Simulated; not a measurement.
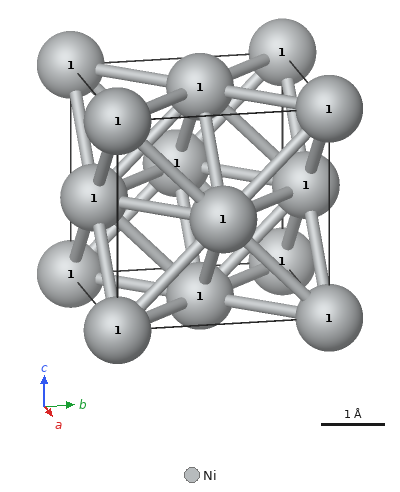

*The starting structure (ball-and-stick view of the cell 4 times as large as that of the calculation, set on its symmetry axes, seen slightly off an axis; atoms are numbered from 1 in the order of the input).*

# Geometry relaxation, with input and output: Ni (part 1 of 2)

System: Ni (1 atom in the cell).
Method: DFT LDA, scalar-relativistic, plane waves, PAW, spin-polarised.

The structure derives from a Materials Project entry. Figures and captions count atoms from 1; the log counts them from 0 in places.

**Input**
```yaml
crystal:
  lattice:
    - [0.0, 1.73757293, 1.73757293]
    - [1.73757293, 0.0, 1.73757293]
    - [1.73757293, 1.73757293, 0.0]
  atoms:
    - { symbol: Ni, position: [0.0, 0.0, 0.0], spin: 0.8 }
basis:
  ecutwfc: 420
kpoints:
  mp_grid: { grid: [10, 10, 10] }
hamiltonian:
  xc: lda
scf:
  occupations: { method: gaussian, width: 0.1 }
output:
  forces: true
  stress: true
  eigenvalues: true
  populations: true
magnetization:
  spin_polarized: true
relax:
  adjacent_minimum: "off"
  f_tol: 0.05
  max_steps: 80
  cell: { stress_tol: 0.5 }
```

Machine: 4 threads of Intel Xeon @ 2.70GHz, 189 GiB of memory available, shared host.

Launch command:
```bash
dft run input.yaml --threads 4 --pin off --max-ram 8192MiB --backend cpu --events-out ev --progress --plain --runs-dir out
```

**The program's output**
```
Engine: dft, x86_64-unknown-linux-gnu
Pseudopotentials: kind: paw
Pseudopotential: Ni, paw, valence charge 18, recommended cutoff 420 eV (normal), Ni.paw
Functional definition: SPW92
  exchange = slater_x
  correlation = pw_c
Crystal: 1 atoms, lattice volume = 10.492 Å³
Basis set: ecut = 420 eV, 181 PW (Γ)
Bands: 14, of which v1, the nominal top of the filled ones, is band 9 counted from 1 (8 counted from 0)
Symmetry: 48 space group operations
Space group: Fm-3m (ITA 225), of the structure as read, at distance tolerance 2.2e-5 Å
Magnetic group: BNS 225.116 (UNI 1618), of the structure as read, at distance tolerance 2.2e-5 Å
k-points: 47 of 1000
Non-local potential: Ni, projectors of the file, l = 0: 3, l = 1: 2, l = 2: 3, l = 3: 1
PAW form: soft (Blöchl's): semilocal exchange-correlation on the pseudo side does not see the compensation charge
PAW frozen core: Ni, regenerated for the run's functional, and the local potential with it (the file was generated under x = pbe(κ = 0.804, μ = 0.2195149727645171), c = pbe(β = 0.06672455060314922))
PAW one-centre angular grid: Ni, 590 points (default); XC on 64 Gauss nodes
Initial density: superposition of atomic densities (chi_scale 0.1, normalization cell)
Starting moments: Σ|m| = 0.8 μB on 1 of 1 site
Initial wavefunctions: pseudopotential atomic-orbital guess
Functional: x = slater, c = lda
SCF iter   1: F=—  HF=-5772.720760 eV  |F-HF|=—  |Δ(HF+E_count)|=         —  Δρ=9.21e-2 (↑4.85e-2 ↓9.21e-2)  dr2=1.18e0  dr2_m=4.68e-2  M=0.789 μB ∫|m|=0.832 μB  β_m=0.30  ethr=3.10e-3  ⟨swp⟩=5.3  Hψ=6962  notcnv=0
Mixer restart at iter 1: flushing history
preconditioner: auto → none  [metal: Δε(μ)=0.018 eV  Ē_g=16.222 eV  σ=0.100 eV  W_gap=0.10  n_scr=0 (ndim 8)  ℏωp=36.3 eV  f_vac=0.000  D(μ)=1.71/eV (n_scr^D=26)]
SCF iter   2: F=—  HF=-5772.407075 eV  |F-HF|=—  |Δ(HF+E_count)|=   3.14e-1  Δρ=5.53e-2 (↑5.53e-2 ↓3.59e-2)  dr2=4.17e-1  dr2_m=1.29e-2  M=0.746 μB ∫|m|=0.796 μB  β_m=0.25  ethr=3.10e-3  ⟨swp⟩=3.0  Hψ=3211  notcnv=0  defer=42
SCF iter   3: F=—  HF=-5772.601867 eV  |F-HF|=—  |Δ(HF+E_count)|=   1.95e-1  Δρ=2.13e-2 (↑2.13e-2 ↓1.04e-2)  dr2=2.69e-2  dr2_m=1.06e-2  M=0.747 μB ∫|m|=0.801 μB  β_m=0.62  ethr=2.32e-3  ⟨swp⟩=2.4  Hψ=2268  notcnv=0  defer=44
SCF iter   4: F=—  HF=-5773.284570 eV  |F-HF|=—  |Δ(HF+E_count)|=         —  Δρ=1.92e-2 (↑1.87e-2 ↓1.92e-2)  dr2=8.73e-2  dr2_m=8.24e-5  M=0.728 μB ∫|m|=0.783 μB  β_m=0.62  ethr=1.49e-4  ⟨swp⟩=2.2  Hψ=2605  notcnv=0  defer=45
Mixer restart at iter 4: flushing history
SCF iter   5: F=—  HF=-5773.408118 eV  |F-HF|=—  |Δ(HF+E_count)|=   1.24e-1  Δρ=2.79e-2 (↑2.48e-2 ↓2.79e-2)  dr2=1.47e-1  dr2_m=2.57e-4  M=0.742 μB ∫|m|=0.797 μB  β_m=0.35  ethr=1.49e-4  ⟨swp⟩=2.2  Hψ=3119  notcnv=0  defer=46
SCF iter   6: F=—  HF=-5773.344833 eV  |F-HF|=—  |Δ(HF+E_count)|=   6.33e-2  Δρ=1.50e-3 (↑1.50e-3 ↓1.24e-3)  dr2=1.83e-4  dr2_m=3.84e-5  M=0.728 μB ∫|m|=0.784 μB  β_m=0.68  ethr=1.49e-4  ⟨swp⟩=2.4  Hψ=2778  notcnv=0  defer=46
SCF iter   7: F=—  HF=-5773.365654 eV  |F-HF|=—  |Δ(HF+E_count)|=   2.08e-2  Δρ=3.51e-3 (↑3.51e-3 ↓2.50e-3)  dr2=7.26e-5  dr2_m=8.66e-4  M=0.702 μB ∫|m|=0.759 μB  β_m=0.84  ethr=1.02e-6  ⟨swp⟩=2.0  Hψ=2320  notcnv=0  defer=44
SCF iter   8: F=—  HF=-5773.366948 eV  |F-HF|=—  |Δ(HF+E_count)|=   1.29e-3  Δρ=5.44e-3 (↑5.44e-3 ↓4.03e-3)  dr2=5.64e-3  dr2_m=4.98e-5  M=0.698 μB ∫|m|=0.754 μB  β_m=0.71  ethr=4.04e-7  ⟨swp⟩=2.2  Hψ=2405  notcnv=0  defer=47  recentre
SCF iter   9: F=—  HF=-5773.365759 eV  |F-HF|=—  |Δ(HF+E_count)|=   1.19e-3  Δρ=2.04e-3 (↑1.42e-3 ↓2.04e-3)  dr2=7.33e-4  dr2_m=1.09e-5  M=0.703 μB ∫|m|=0.760 μB  β_m=0.65  ethr=4.04e-7  ⟨swp⟩=2.2  Hψ=2585  notcnv=0  defer=42
SCF iter  10: F=—  HF=-5773.365812 eV  |F-HF|=—  |Δ(HF+E_count)|=   5.34e-5  Δρ=3.82e-4 (↑3.27e-4 ↓3.82e-4)  dr2=3.09e-5  dr2_m=1.09e-7  M=0.703 μB ∫|m|=0.760 μB  β_m=0.74  ethr=4.04e-7  ⟨swp⟩=2.4  Hψ=2232  notcnv=0  defer=42
SCF iter  11: F=—  HF=-5773.365814 eV  |F-HF|=—  |Δ(HF+E_count)|=   1.54e-6  Δρ=3.75e-5 (↑3.75e-5 ↓9.16e-6)  dr2=6.26e-8  dr2_m=4.79e-8  M=0.703 μB ∫|m|=0.760 μB  β_m=0.79  ethr=1.72e-7  ⟨swp⟩=2.3  Hψ=1750  notcnv=0  defer=42
SCF iter  12: F=—  HF=-5773.365814 eV  |F-HF|=—  |Δ(HF+E_count)|=   2.18e-8  Δρ=2.98e-5 (↑4.79e-6 ↓2.98e-5)  dr2=4.66e-8  dr2_m=2.52e-8  M=0.703 μB ∫|m|=0.760 μB  β_m=0.81  ethr=3.48e-10  ⟨swp⟩=2.1  Hψ=2151  notcnv=0  defer=42
SCF iter  13: F=-5773.365814 eV  HF=-5773.365814 eV  |F-HF|=8.99e-9  |Δ(HF+E_count)|=   1.05e-8  Δρ=1.14e-5 (↑2.64e-6 ↓1.14e-5)  dr2=1.10e-8  dr2_m=2.21e-9  M=0.703 μB ∫|m|=0.760 μB  ethr=2.59e-10  ⟨swp⟩=3.9  Hψ=4569  notcnv=0
SCF 1 converged in 13 iterations: F = -5773.365814 eV  dr2 = 1.10e-8
  greatest PAW one-centre occupation: 1.002 electrons in one spin orbital (limit 2), on the Ni atom at site 0 (counted from 0), in its partial waves of l = 1
relax step   1: F+E_penalty+E_count = -5773.36581399 eV  Δ(F+E_penalty+E_count) = +0.000e0 eV  max|allowed force component| = 0.000e0 eV/Å  Δτ_max = 0.0000 Å  P = -9.652 GPa  Ω = 10.492 Å³  (13 SCF iters, dr2 threshold 1.00e-7 eV, accepted)
Crystal: 1 atoms, lattice volume = 10.275 Å³
Initial density: handed on by an earlier stage of this run
Starting moments: Σ|m| = 0.8 μB on 1 of 1 site; this step starts from the density that it was given
Initial wavefunctions: those handed on with the density
iter 1 solved again at ethr=2.58e-5 eV; its pass at ethr=3.10e-3 eV (dr2=4.64e-3 eV) is discarded
SCF iter   1: F=—  HF=-5773.376590 eV  |F-HF|=—  |Δ(HF+E_count)|=         —  Δρ=5.86e-3 (↑2.93e-3 ↓5.86e-3)  dr2=4.61e-3  dr2_m=2.17e-4  M=0.712 μB ∫|m|=0.766 μB  β_m=0.65  ethr=2.58e-5  ⟨swp⟩=1.1  Hψ=8026  notcnv=0
preconditioner: auto → none  [metal: Δε(μ)=0.014 eV  Ē_g=17.439 eV  σ=0.100 eV  W_gap=0.08  n_scr=0 (ndim 8)  ℏωp=36.6 eV  f_vac=0.000  D(μ)=1.72/eV (n_scr^D=26)]
SCF iter   2: F=—  HF=-5773.379223 eV  |F-HF|=—  |Δ(HF+E_count)|=   2.63e-3  Δρ=8.71e-3 (↑6.55e-3 ↓8.71e-3)  dr2=1.23e-2  dr2_m=1.31e-4  M=0.701 μB ∫|m|=0.755 μB  β_m=0.27  ethr=2.56e-5  ⟨swp⟩=2.1  Hψ=2517  notcnv=0  recentre
SCF iter   3: F=—  HF=-5773.375229 eV  |F-HF|=—  |Δ(HF+E_count)|=   3.99e-3  Δρ=5.11e-4 (↑2.78e-4 ↓5.11e-4)  dr2=1.98e-5  dr2_m=8.59e-6  M=0.707 μB ∫|m|=0.762 μB  β_m=0.42  ethr=2.56e-5  ⟨swp⟩=2.4  Hψ=2452  notcnv=0
SCF iter   4: F=—  HF=-5773.375601 eV  |F-HF|=—  |Δ(HF+E_count)|=   3.72e-4  Δρ=8.35e-4 (↑1.69e-4 ↓8.35e-4)  dr2=3.76e-5  dr2_m=1.86e-5  M=0.704 μB ∫|m|=0.758 μB  β_m=0.53  ethr=1.10e-7  ⟨swp⟩=2.0  Hψ=2262  notcnv=0
SCF iter   5: F=—  HF=-5773.375747 eV  |F-HF|=—  |Δ(HF+E_count)|=   1.46e-4  Δρ=1.03e-3 (↑1.83e-4 ↓1.03e-3)  dr2=6.30e-5  dr2_m=2.58e-5  M=0.702 μB ∫|m|=0.757 μB  β_m=0.06  ethr=1.10e-7  ⟨swp⟩=1.0  Hψ=1321  notcnv=0
SCF iter   6: F=—  HF=-5773.375678 eV  |F-HF|=—  |Δ(HF+E_count)|=   6.91e-5  Δρ=1.75e-4 (↑1.73e-4 ↓1.75e-4)  dr2=5.63e-7  dr2_m=2.47e-6  M=0.703 μB ∫|m|=0.758 μB  β_m=0.46  ethr=1.10e-7  ⟨swp⟩=2.1  Hψ=1650  notcnv=0
SCF iter   7: F=—  HF=-5773.376009 eV  |F-HF|=—  |Δ(HF+E_count)|=   3.31e-4  Δρ=1.82e-4 (↑1.05e-4 ↓1.82e-4)  dr2=3.74e-7  dr2_m=1.91e-6  M=0.697 μB ∫|m|=0.752 μB  β_m=0.46  ethr=3.13e-9  ⟨swp⟩=3.1  Hψ=2686  notcnv=0
SCF iter   8: F=—  HF=-5773.376031 eV  |F-HF|=—  |Δ(HF+E_count)|=   2.20e-5  Δρ=4.46e-5 (↑4.46e-5 ↓1.44e-5)  dr2=2.13e-7  dr2_m=2.24e-8  M=0.695 μB ∫|m|=0.750 μB  β_m=0.73  ethr=2.08e-9  ⟨swp⟩=2.8  Hψ=2490  notcnv=0
SCF iter   9: F=—  HF=-5773.376032 eV  |F-HF|=—  |Δ(HF+E_count)|=   8.37e-7  Δρ=5.35e-5 (↑1.08e-5 ↓5.35e-5)  dr2=2.07e-7  dr2_m=5.96e-8  M=0.695 μB ∫|m|=0.750 μB  β_m=0.86  ethr=1.18e-9  ⟨swp⟩=1.6  Hψ=1508  notcnv=0
SCF iter  10: F=—  HF=-5773.376033 eV  |F-HF|=—  |Δ(HF+E_count)|=   6.26e-7  Δρ=1.01e-5 (↑1.94e-6 ↓1.01e-5)  dr2=5.70e-9  dr2_m=2.82e-9  M=0.695 μB ∫|m|=0.750 μB  β_m=0.93  ethr=1.15e-9  ⟨swp⟩=2.4  Hψ=1986  notcnv=0
SCF iter  11: F=-5773.376033 eV  HF=-5773.376033 eV  |F-HF|=3.09e-11  |Δ(HF+E_count)|=   1.26e-8  Δρ=6.79e-7 (↑1.92e-7 ↓6.79e-7)  dr2=4.19e-11  dr2_m=6.21e-12  M=0.695 μB ∫|m|=0.750 μB  ethr=3.17e-11  ⟨swp⟩=2.1  Hψ=4117  notcnv=0
SCF 2 converged in 11 iterations: F = -5773.376033 eV  dr2 = 4.19e-11
relax step   2: F+E_penalty+E_count = -5773.37603273 eV  Δ(F+E_penalty+E_count) = -1.022e-2 eV  max|allowed force component| = 0.000e0 eV/Å  Δτ_max = 0.0000 Å  P = -5.117 GPa  Ω = 10.275 Å³  energy of the carried Pulay correction = +1.525e-4 eV  (11 SCF iters, dr2 threshold 1.00e-7 eV, accepted)
Crystal: 1 atoms, lattice volume = 10.041 Å³
iter 1 solved again at ethr=3.32e-5 eV; its pass at ethr=3.10e-3 eV (dr2=5.98e-3 eV) is discarded
```

The LDA cell relaxation behind this took 6.8 s of wall time on 4 threads of Intel Xeon at 2.7 GHz. The machine was shared with other jobs. The program was a development build.
